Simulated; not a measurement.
# B on Zr (100), part 2 of 3

This session takes Zr and sets out to find where and how strongly B adsorbs.

DFT PBEsol, scalar-relativistic, plane waves, PAW.

## 3. B at the bridge (Zr-Zr) site

input.yaml

```yaml
crystal:
  lattice:
    - [3.5210548567, 0.0, 0.0]
    - [0.0, 3.5210548567, 0.0]
    - [0.0, 0.0, 26.0421097133]
  atoms:
    - { symbol: Zr, position: [0.5, 0.5, 0.3263944471] }
    - { symbol: Zr, position: [0.0, 0.0, 0.3939975502] }
    - { symbol: Zr, position: [0.5, 0.5, 0.4604863381] }
    - { symbol: Zr, position: [0.0, 0.0, 0.5271905631] }
    - { symbol: Zr, position: [0.5, 0.5, 0.5920664182] }
    - { symbol: B, position: [0.0, 0.5, 0.665025177] }
basis:
  ecutwfc: 420
kpoints:
  mp_grid: { grid: [8, 8, 1] }
hamiltonian:
  xc: pbesol
scf:
  occupations: { method: gaussian, width: 0.1 }
output:
  forces: true
  eigenvalues: true
relax:
  adjacent_minimum: "off"
  f_tol: 0.03
  max_steps: 70
  constraints: [{ sites: [0, 1] }]
efield:
  axis: 3
  dipole_correction: true
```

The log of the run:

```text
Warning: RAYON_NUM_THREADS=1 ignored (pool sized by the plan → 1); use --threads N
Engine: dft, x86_64-unknown-linux-gnu
Pseudopotentials: kind: paw
Pseudopotential: Zr, paw, valence charge 12, recommended cutoff 420 eV (normal), Zr.paw
Pseudopotential: B, paw, valence charge 3, recommended cutoff 420 eV (normal), B.paw
Functional definition: PBEsol
  exchange = pbesol_x
  correlation = pbesol_c
Crystal: 6 atoms, lattice volume = 322.866 Å³
Basis set: ecut = 420 eV, 6283 PW (Γ), exchange–correlation on 48×48×360 points (8 copies of the dense FFT grid, shifted against one another)
Bands: 38, of which v1, the nominal top of the filled ones, is band 32 counted from 1 (31 counted from 0)
Symmetry: 4 space group operations
Space group: Pmm2 (ITA 25), of the structure as read, at distance tolerance 6.9e-5 Å
k-points: 25 of 64
Non-local potential: Zr, projectors of the file, l = 0: 3, l = 1: 2, l = 2: 2, l = 3: 2
Non-local potential: B, projectors of the file, l = 0: 2, l = 1: 2, l = 2: 1
PAW form: soft (Blöchl's): semilocal exchange-correlation on the pseudo side does not see the compensation charge
PAW frozen core: Zr, regenerated for the run's functional, and the local potential with it (the file was generated under x = pbe(κ = 0.804, μ = 0.2195149727645171), c = pbe(β = 0.06672455060314922))
PAW frozen core: B, regenerated for the run's functional, and the local potential with it (the file was generated under x = pbe(κ = 0.804, μ = 0.2195149727645171), c = pbe(β = 0.06672455060314922))
PAW one-centre angular grid: Zr, 590 points (default); XC on 64 Gauss nodes
PAW one-centre angular grid: B, 110 points (default); XC on 64 Gauss nodes
Initial density: superposition of atomic densities (neutral atoms: chi_scale 0, normalization atom), corrected by the library's trained network
Initial wavefunctions: pseudopotential atomic-orbital guess
Functional: x = pbesol(κ = 0.804, μ = 0.12345679012345678), c = pbesol(β = 0.046)
SCF iter   1: F=—  HF=-20789.950977 eV  |F-HF|=—  |Δ(HF+E_count)|=         —  Δρ=9.82e-3  dr2=8.71e0  ethr=1.77e-3  p=-0.163 e·Å  D=-9.11e-2 V/Å  ΔV_dip=2.37 eV  dr2_dipole=3.76e0  V_vac-E_F(+/−)=5.65/3.28 eV  ⟨swp⟩=9.0  Hψ=4541  notcnv=0
efield: sawtooth ramp at fractional position 0.9457 (placed from the atoms, in the widest stretch of the axis that holds none; the zero of the levels goes with the place), width 0.1000; the density the first Hamiltonian is built on has a dipole p = -0.163 e·Å; the dipole correction subtracts the counter field D = -9.11e-2 V/Å, which shifts the + side's vacuum level by +2.37 eV against the − side's; the planar-averaged density in the ramp window peaks in size at 4.8e-5 e/Å³
preconditioner: auto → LDOS  [metal: Δε(μ)=0.027 eV  Ē_g=2.492 eV  σ=0.100 eV  W_gap=0.15  n_scr=52 (ndim 8)  ℏωp=9.9 eV  f_vac=0.524  D(μ)=9.99/eV (n_scr^D=70)  β→1.0]
SCF iter   2: F=—  HF=-20789.815946 eV  |F-HF|=—  |Δ(HF+E_count)|=   1.35e-1  Δρ=3.21e-3  dr2=9.72e-2  ethr=1.77e-3  p=-0.130 e·Å  D=-7.31e-2 V/Å  ΔV_dip=1.90 eV  dr2_dipole=3.91e-2  V_vac-E_F(+/−)=5.18/3.27 eV  ⟨swp⟩=1.8  Hψ=1184  notcnv=0  defer=7
SCF iter   3: F=—  HF=-20789.812466 eV  |F-HF|=—  |Δ(HF+E_count)|=   3.48e-3  Δρ=1.10e-3  dr2=8.77e-3  ethr=1.54e-4  p=-0.137 e·Å  D=-7.68e-2 V/Å  ΔV_dip=2.00 eV  dr2_dipole=1.95e-3  V_vac-E_F(+/−)=5.27/3.27 eV  ⟨swp⟩=2.0  Hψ=1239  notcnv=0  defer=11
SCF iter   4: F=—  HF=-20789.812202 eV  |F-HF|=—  |Δ(HF+E_count)|=   2.64e-4  Δρ=2.85e-4  dr2=5.32e-4  ethr=1.39e-5  p=-0.135 e·Å  D=-7.58e-2 V/Å  ΔV_dip=1.97 eV  dr2_dipole=5.48e-7  V_vac-E_F(+/−)=5.24/3.27 eV  ⟨swp⟩=2.0  Hψ=1209  notcnv=0  defer=10
SCF iter   5: F=—  HF=-20789.812235 eV  |F-HF|=—  |Δ(HF+E_count)|=   3.31e-5  Δρ=9.37e-5  dr2=5.88e-5  ethr=8.44e-7  p=-0.136 e·Å  D=-7.60e-2 V/Å  ΔV_dip=1.98 eV  dr2_dipole=1.03e-6  V_vac-E_F(+/−)=5.25/3.27 eV  ⟨swp⟩=2.0  Hψ=1217  notcnv=0  defer=9
SCF iter   6: F=-20789.812232 eV  HF=-20789.812235 eV  |F-HF|=3.62e-6  |Δ(HF+E_count)|=   8.99e-8  Δρ=2.68e-5  dr2=6.47e-6  ethr=3.57e-8  p=-0.136 e·Å  D=-7.61e-2 V/Å  ΔV_dip=1.98 eV  dr2_dipole=5.65e-7  V_vac-E_F(+/−)=5.25/3.27 eV  ⟨swp⟩=10.6  Hψ=4270  notcnv=0
SCF 1 converged in 6 iterations: F = -20789.812232 eV  dr2 = 6.47e-6
relax step   1: F+E_penalty+E_count = -20789.81223162 eV  Δ(F+E_penalty+E_count) = +0.000e0 eV  max|allowed force component| = 2.263e0 eV/Å  Δτ_max = 0.0000 Å  (6 SCF iters, dr2 threshold 2.25e-5 eV, accepted)
Initial density: handed on by an earlier stage of this run
Initial wavefunctions: those handed on with the density
SCF iter   1: F=—  HF=-20790.980864 eV  |F-HF|=—  |Δ(HF+E_count)|=         —  Δρ=1.81e-2  dr2=1.20e1  ethr=3.10e-3  p=-0.136 e·Å  D=-7.61e-2 V/Å  ΔV_dip=1.98 eV  dr2_dipole=3.58e0  V_vac-E_F(+/−)=5.31/3.33 eV  ⟨swp⟩=4.8  Hψ=2515  notcnv=1  defer=5
efield: sawtooth ramp at fractional position 0.9457 (handed on by an earlier solve), width 0.1000; the density the first Hamiltonian is built on has a dipole p = -0.136 e·Å; the dipole correction subtracts the counter field D = -7.61e-2 V/Å, which shifts the + side's vacuum level by +1.98 eV against the − side's; the planar-averaged density in the ramp window peaks in size at 9.4e-7 e/Å³
preconditioner: auto → LDOS  [metal: Δε(μ)=0.035 eV  Ē_g=2.571 eV  σ=0.100 eV  W_gap=0.19  n_scr=52 (ndim 8)  ℏωp=9.9 eV  f_vac=0.532  D(μ)=8.83/eV (n_scr^D=62)  β→1.0]
SCF iter   2: F=—  HF=-20790.547515 eV  |F-HF|=—  |Δ(HF+E_count)|=   4.33e-1  Δρ=1.17e-2  dr2=1.44e0  ethr=3.10e-3  p=-0.147 e·Å  D=-8.23e-2 V/Å  ΔV_dip=2.14 eV  dr2_dipole=3.43e-1  V_vac-E_F(+/−)=5.37/3.23 eV  ⟨swp⟩=2.2  Hψ=1581  notcnv=0  defer=19
SCF iter   3: F=—  HF=-20790.441055 eV  |F-HF|=—  |Δ(HF+E_count)|=   1.06e-1  Δρ=2.60e-3  dr2=1.88e-1  ethr=2.28e-3  p=-0.157 e·Å  D=-8.80e-2 V/Å  ΔV_dip=2.29 eV  dr2_dipole=6.43e-2  V_vac-E_F(+/−)=5.57/3.28 eV  ⟨swp⟩=2.0  Hψ=1571  notcnv=0  defer=19
SCF iter   4: F=—  HF=-20790.434963 eV  |F-HF|=—  |Δ(HF+E_count)|=   6.09e-3  Δρ=6.07e-4  dr2=5.01e-3  ethr=2.98e-4  p=-0.157 e·Å  D=-8.78e-2 V/Å  ΔV_dip=2.29 eV  dr2_dipole=1.21e-3  V_vac-E_F(+/−)=5.56/3.27 eV  ⟨swp⟩=1.2  Hψ=947  notcnv=0  defer=20
SCF iter   5: F=—  HF=-20790.434550 eV  |F-HF|=—  |Δ(HF+E_count)|=   4.13e-4  Δρ=1.90e-4  dr2=3.52e-4  ethr=7.96e-6  p=-0.157 e·Å  D=-8.80e-2 V/Å  ΔV_dip=2.29 eV  dr2_dipole=1.15e-4  V_vac-E_F(+/−)=5.56/3.27 eV  ⟨swp⟩=2.0  Hψ=1429  notcnv=0  defer=20
SCF iter   6: F=-20790.434513 eV  HF=-20790.434572 eV  |F-HF|=5.98e-5  |Δ(HF+E_count)|=   2.22e-5  Δρ=6.31e-5  dr2=5.41e-5  ethr=1.59e-7  p=-0.157 e·Å  D=-8.80e-2 V/Å  ΔV_dip=2.29 eV  dr2_dipole=1.83e-5  V_vac-E_F(+/−)=5.56/3.27 eV  ⟨swp⟩=10.2  Hψ=4759  notcnv=0
SCF 2 converged in 6 iterations: F = -20790.434513 eV  dr2 = 5.41e-5
relax step   2: F+E_penalty+E_count = -20790.43451263 eV  Δ(F+E_penalty+E_count) = -6.223e-1 eV  max|allowed force component| = 9.075e-1 eV/Å  Δτ_max = 0.1950 Å  (6 SCF iters, dr2 threshold 1.00e-4 eV, accepted)
SCF iter   1: F=—  HF=-20790.628487 eV  |F-HF|=—  |Δ(HF+E_count)|=         —  Δρ=8.33e-3  dr2=5.02e0  ethr=3.10e-3  p=-0.157 e·Å  D=-8.80e-2 V/Å  ΔV_dip=2.29 eV  dr2_dipole=1.77e0  V_vac-E_F(+/−)=5.63/3.34 eV  ⟨swp⟩=3.4  Hψ=2004  notcnv=0  defer=15
efield: sawtooth ramp at fractional position 0.9457 (handed on by an earlier solve), width 0.1000; the density the first Hamiltonian is built on has a dipole p = -0.157 e·Å; the dipole correction subtracts the counter field D = -8.80e-2 V/Å, which shifts the + side's vacuum level by +2.29 eV against the − side's; the planar-averaged density in the ramp window peaks in size at 9.3e-7 e/Å³
preconditioner: auto → LDOS  [metal: Δε(μ)=0.022 eV  Ē_g=2.562 eV  σ=0.100 eV  W_gap=0.12  n_scr=52 (ndim 8)  ℏωp=9.9 eV  f_vac=0.540  D(μ)=7.94/eV (n_scr^D=52)  β→1.0]
SCF iter   2: F=—  HF=-20790.517593 eV  |F-HF|=—  |Δ(HF+E_count)|=   1.11e-1  Δρ=3.72e-3  dr2=1.74e-1  ethr=3.10e-3  p=-0.165 e·Å  D=-9.24e-2 V/Å  ΔV_dip=2.41 eV  dr2_dipole=1.88e-2  V_vac-E_F(+/−)=5.70/3.29 eV  ⟨swp⟩=1.9  Hψ=1205  notcnv=0  defer=18
SCF iter   3: F=—  HF=-20790.506471 eV  |F-HF|=—  |Δ(HF+E_count)|=   1.11e-2  Δρ=1.17e-3  dr2=3.19e-2  ethr=2.76e-4  p=-0.167 e·Å  D=-9.38e-2 V/Å  ΔV_dip=2.44 eV  dr2_dipole=7.19e-3  V_vac-E_F(+/−)=5.73/3.28 eV  ⟨swp⟩=2.0  Hψ=1294  notcnv=0  defer=19
SCF iter   4: F=—  HF=-20790.505179 eV  |F-HF|=—  |Δ(HF+E_count)|=   1.29e-3  Δρ=2.65e-4  dr2=1.28e-3  ethr=5.07e-5  p=-0.167 e·Å  D=-9.37e-2 V/Å  ΔV_dip=2.44 eV  dr2_dipole=2.79e-4  V_vac-E_F(+/−)=5.72/3.28 eV  ⟨swp⟩=2.0  Hψ=1135  notcnv=0  defer=19
SCF iter   5: F=—  HF=-20790.505079 eV  |F-HF|=—  |Δ(HF+E_count)|=   1.00e-4  Δρ=8.58e-5  dr2=3.94e-5  ethr=2.04e-6  p=-0.167 e·Å  D=-9.39e-2 V/Å  ΔV_dip=2.44 eV  dr2_dipole=2.48e-7  V_vac-E_F(+/−)=5.72/3.27 eV  ⟨swp⟩=2.0  Hψ=1361  notcnv=0  defer=19
SCF iter   6: F=-20790.505086 eV  HF=-20790.505088 eV  |F-HF|=2.09e-6  |Δ(HF+E_count)|=   8.76e-6  Δρ=2.31e-5  dr2=3.46e-6  ethr=6.26e-8  p=-0.167 e·Å  D=-9.38e-2 V/Å  ΔV_dip=2.44 eV  dr2_dipole=4.19e-7  V_vac-E_F(+/−)=5.72/3.27 eV  ⟨swp⟩=12.0  Hψ=4266  notcnv=0
SCF 3 converged in 6 iterations: F = -20790.505086 eV  dr2 = 3.46e-6
relax step   3: F+E_penalty+E_count = -20790.50508557 eV  Δ(F+E_penalty+E_count) = -7.057e-2 eV  max|allowed force component| = 5.714e-1 eV/Å  Δτ_max = 0.1947 Å  (6 SCF iters, dr2 threshold 5.15e-5 eV, accepted)
[... 10 lines left out ...]
relax step   4: F+E_penalty+E_count = -20790.52215610 eV  Δ(F+E_penalty+E_count) = -1.707e-2 eV  max|allowed force component| = 4.317e-2 eV/Å  Δτ_max = 0.1146 Å  (6 SCF iters, dr2 threshold 5.25e-5 eV, accepted)
[... 8 lines left out ...]
relax step   5: F+E_penalty+E_count = -20790.52215687 eV  Δ(F+E_penalty+E_count) = -7.702e-7 eV  max|allowed force component| = 4.336e-2 eV/Å  Δτ_max = 0.0000 Å  (4 SCF iters, accepted)
SCF iter   1: F=—  HF=-20790.523110 eV  |F-HF|=—  |Δ(HF+E_count)|=         —  Δρ=8.04e-4  dr2=1.26e-2  ethr=5.18e-4  p=-0.164 e·Å  D=-9.22e-2 V/Å  ΔV_dip=2.40 eV  dr2_dipole=2.09e-5  V_vac-E_F(+/−)=5.67/3.27 eV  ⟨swp⟩=1.8  Hψ=1439  notcnv=0  defer=11
efield: sawtooth ramp at fractional position 0.9457 (handed on by an earlier solve), width 0.1000; the density the first Hamiltonian is built on has a dipole p = -0.164 e·Å; the dipole correction subtracts the counter field D = -9.22e-2 V/Å, which shifts the + side's vacuum level by +2.40 eV against the − side's; the planar-averaged density in the ramp window peaks in size at 9.0e-7 e/Å³
preconditioner: auto → LDOS  [metal: Δε(μ)=0.024 eV  Ē_g=2.542 eV  σ=0.100 eV  W_gap=0.14  n_scr=52 (ndim 8)  ℏωp=9.9 eV  f_vac=0.543  D(μ)=6.63/eV (n_scr^D=42)  β→1.0]
SCF iter   2: F=—  HF=-20790.522405 eV  |F-HF|=—  |Δ(HF+E_count)|=   7.05e-4  Δρ=3.01e-4  dr2=1.59e-3  ethr=2.00e-5  p=-0.165 e·Å  D=-9.27e-2 V/Å  ΔV_dip=2.41 eV  dr2_dipole=7.15e-6  V_vac-E_F(+/−)=5.69/3.27 eV  ⟨swp⟩=1.8  Hψ=1238  notcnv=0  defer=11
SCF iter   3: F=—  HF=-20790.522367 eV  |F-HF|=—  |Δ(HF+E_count)|=   3.81e-5  Δρ=9.23e-5  dr2=1.14e-4  ethr=2.52e-6  p=-0.165 e·Å  D=-9.23e-2 V/Å  ΔV_dip=2.40 eV  dr2_dipole=3.21e-8  V_vac-E_F(+/−)=5.68/3.27 eV  ⟨swp⟩=2.0  Hψ=1219  notcnv=0  defer=11
SCF iter   4: F=—  HF=-20790.522364 eV  |F-HF|=—  |Δ(HF+E_count)|=   3.06e-6  Δρ=2.47e-5  dr2=3.74e-6  ethr=1.81e-7  p=-0.165 e·Å  D=-9.24e-2 V/Å  ΔV_dip=2.41 eV  dr2_dipole=5.25e-8  V_vac-E_F(+/−)=5.68/3.27 eV  ⟨swp⟩=2.8  Hψ=1568  notcnv=0  defer=11
SCF iter   5: F=—  HF=-20790.522493 eV  |F-HF|=—  |Δ(HF+E_count)|=   1.29e-4  Δρ=6.93e-6  dr2=2.13e-7  ethr=5.93e-9  p=-0.165 e·Å  D=-9.23e-2 V/Å  ΔV_dip=2.40 eV  dr2_dipole=2.61e-9  V_vac-E_F(+/−)=5.68/3.27 eV  ⟨swp⟩=2.3  Hψ=1544  notcnv=0  defer=11
SCF iter   6: F=-20790.522494 eV  HF=-20790.522494 eV  |F-HF|=2.93e-8  |Δ(HF+E_count)|=   2.60e-7  Δρ=1.99e-6  dr2=1.65e-8  ethr=1.59e-10  p=-0.165 e·Å  D=-9.23e-2 V/Å  ΔV_dip=2.40 eV  dr2_dipole=2.70e-9  V_vac-E_F(+/−)=5.68/3.27 eV  ⟨swp⟩=8.6  Hψ=4173  notcnv=0
SCF 6 converged in 6 iterations: F = -20790.522494 eV  dr2 = 1.65e-8
relax step   6: F+E_penalty+E_count = -20790.52249355 eV  Δ(F+E_penalty+E_count) = -3.367e-4 eV  max|allowed force component| = 3.728e-3 eV/Å  Δτ_max = 0.0150 Å  (6 SCF iters, accepted)
SCF converged after 6 iterations
Free energy (F): -20790.522494 eV
Harris-Foulkes:  -20790.522494 eV  (|F-HF|=2.93e-8)
Internal energy: -20790.488982 eV  (E = F + TS)
E sigma→0 (E₀):  -20790.505738 eV
Entropy (-TS):   -0.033511 eV (-5.585 meV/atom)
Fermi energy:    2.312398 eV
Dipole field:    D = -0.092242 V/Å  (p = -0.164585 e·Å, saw-weighted, corrected)
Work function:   Φ+ = 5.6744 eV   Φ− = 3.2722 eV
Levels:          The Fermi level and band energies are counted from a zero that moves with the ramp; work functions are not
--- Per-component energies (eV) ---
  E_band       = -1162.940497
  E_kinetic    = 1704.031190
  E_local      = -55656.295905  (includes V_loc(G=0)·N_el)
  E_nonlocal   = 429.538758
  E_hartree    = 26879.221855
  E_xc         = -828.173956
  E_vxc        = -981.872446  (∫ρ·V_xc dr)
  E_paw        = -14577.569011  (= ΣΔE_a)
  E_vpaw       = -412.893292  (= ΣTr[D̂ρ^β])
  E_aug_tail   = 0.000117  (compensation charges beyond the density's cutoff)
  E_efield     = 0.007591  (sawtooth field / dipole correction)
  E_vefield    = -3.887591  (∫n·V_field dr)
  E_ewald      = 21257.907066
  E_core_change = 0.843313  (= ΣΔE_core)
  E_smearing   = -0.033511  (= −TS)
  E_closure    = -0.000000  (closes the sum)
  Σ components = -20790.522494   (vs F -20790.522494, Δ=0.00e0)
--- Forces (eV/Å), atoms counted from 1 ---
  atom   1  Zr     0.00000000     0.00000000     0.37148722
  atom   2  Zr    -0.00000000     0.00000000    -0.37433372
  atom   3  Zr     0.00000000     0.00000000     0.00215332
  atom   4  Zr    -0.00000000     0.00000000    -0.00000674
  atom   5  Zr    -0.00000000     0.00000000    -0.00294320
  atom   6  B      0.00000000     0.00000000     0.00372761
  max |Σ_I F_I| component: 8.45e-5 eV/Å
--- Band table (eV; the first three rows and the last of 25) ---
  k-point 0: bands = ["-46.6857", "-45.8476", "-45.7641", "-45.5553", "-45.4945", "-24.8630", "-24.6229", "-24.6211", "-24.1132", "-24.0502", "-24.0371", "-24.0080", "-23.7942", "-23.7726", "-23.6798", "-23.5822", "-23.5171", "-23.4021", "-23.3411", "-23.3228", "-3.9147", "-2.4338", "-1.0527", "-0.2261", "-0.0746", "0.2276", "0.5319", "0.7903", "1.7156", "2.0274", "2.6180", "3.3307", "3.4074", "3.4264", "3.5458", "3.6805", "3.7227", "3.8129"]
  k-point 1: bands = ["-46.6826", "-45.8362", "-45.7612", "-45.5574", "-45.4990", "-24.8672", "-24.6630", "-24.6118", "-24.1530", "-24.1356", "-24.0108", "-23.9444", "-23.8454", "-23.7680", "-23.6571", "-23.5901", "-23.5212", "-23.3905", "-23.3540", "-23.3471", "-3.7802", "-2.1929", "-0.8949", "-0.0684", "0.1274", "0.2651", "0.6258", "0.9648", "1.8041", "1.9941", "2.5698", "2.8766", "3.1226", "3.2104", "3.3750", "3.5763", "3.8276", "4.0165"]
  k-point 2: bands = ["-46.6750", "-45.8061", "-45.7540", "-45.5672", "-45.5082", "-24.8806", "-24.7533", "-24.5894", "-24.2668", "-24.2211", "-23.9436", "-23.9363", "-23.8861", "-23.7565", "-23.6721", "-23.5777", "-23.5330", "-23.4151", "-23.3787", "-23.3624", "-3.4420", "-1.5335", "-0.5640", "0.1155", "0.3036", "0.6754", "0.7539", "1.5323", "1.8628", "1.9988", "2.3242", "2.5073", "2.7735", "2.7987", "3.2715", "3.4582", "3.7641", "3.8682"]
  k-point 24: bands = ["-46.6499", "-45.7420", "-45.7185", "-45.5850", "-45.4981", "-24.8605", "-24.8584", "-24.7886", "-24.3888", "-24.3885", "-24.0119", "-23.9984", "-23.9492", "-23.8068", "-23.7618", "-23.7224", "-23.6972", "-23.5691", "-23.3764", "-23.3761", "-1.8955", "-0.2888", "-0.1990", "0.4529", "0.8792", "1.4118", "1.4808", "1.4908", "1.6712", "1.7055", "2.0789", "2.2139", "2.7075", "3.1328", "3.3594", "4.2465", "4.7297", "4.8044"]
--- Relaxed structure (6 steps of the walk, 6 accepted, 0 SCFs on fresh bases) ---
  F+E_penalty+E_count = -20790.52249355 eV   max|allowed force component| = 3.728e-3 eV/Å
  atoms:
    - { symbol: Zr, position: [0.49999999999999994, 0.49999999999999994, 0.3263944471] }
    - { symbol: Zr, position: [0.0, 0.0, 0.3939975502] }
    - { symbol: Zr, position: [0.49999999999999994, 0.49999999999999994, 0.4626131557987109] }
    - { symbol: Zr, position: [-1.0061421852309948e-18, 0.0, 0.5263736901847924] }
    - { symbol: Zr, position: [0.49999999999999994, 0.49999999999999994, 0.5956848568909275] }
    - { symbol: B, position: [-2.0857244265702115e-17, 0.49999999999999994, 0.6480914690443894] }
```

Wall time 76 s (1 thread of an x86-64 CPU, shared host); peak memory 0.63 GiB.

Step by step:

| step | E - E(step 1) (eV/cell) | largest force component (eV/Å) |
| --- | --- | --- |
| 1 | 0.0000 | 2.2626 |
| 2 | -0.6223 | 0.9075 |
| 3 | -0.6929 | 0.5714 |
| 4 | -0.7099 | 0.0432 |
| 5 | -0.7099 | 0.0434 |
| 6 | -0.7103 | 0.0037 |

Step 1 is the start.

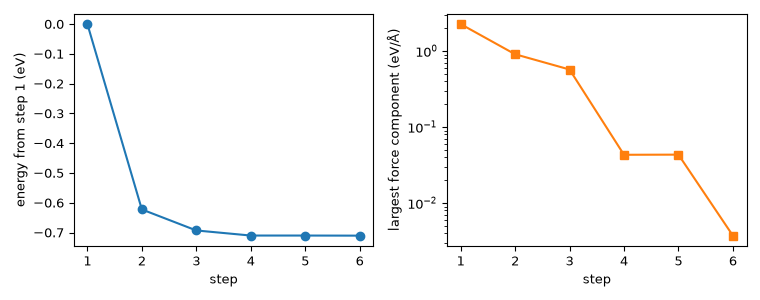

Energy and largest force along the relaxation.

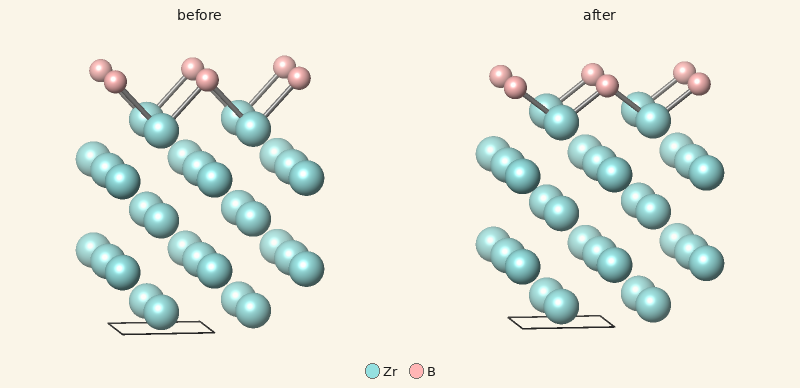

Before and after, at one scale.

Read from this run: work function 5.67 eV (top face), 3.27 eV (bottom face); dipole along +c -0.165 e·Å per cell.

[end of part 2 of 3]
